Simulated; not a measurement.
# Second-order quadrupolar lines: ³⁹K in KAlH₄

KAlH₄ (space group Pnma, No. 62). The field gradients at the nuclei come from a PBEsol calculation by the program. ³⁹K has spin 3/2. Drawn is its central transition under fast spinning, to second order in the quadrupolar coupling, with 0.69 ppm of broadening; dotted lines mark the isotropic shift.

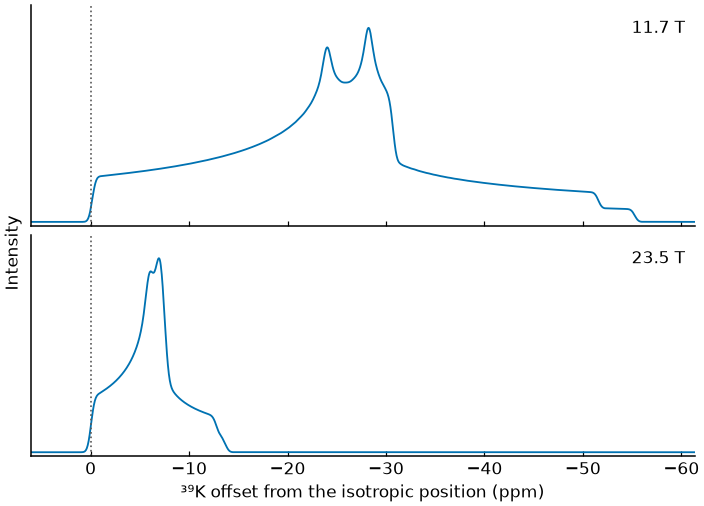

| site | neighbours | atoms in the computed cell | C_Q (MHz) | η |
| --- | --- | --- | --- | --- |
| K | ten H at 2.68 to 3.22 Å | 4 | 0.65 | 0.84 |

The steps and horns of the line aren't separate sites; they belong to crystallites turned differently against the field. The second-order effect pulls the line to the right of its isotropic position, the centre of gravity of K by 24.5 ppm at 11.7 T and by 6.1 ppm at 23.5 T. In ppm it falls with the square of the field, so the width shrinks by the same factor, 4.0.

Measured cost: 2.9 s on 4 threads of Arm Neoverse V1, shared host (SCF and fields at the nuclei, PBEsol, KAlH4, 24 atoms, k-mesh 3×4×3, cutoff 420 eV).
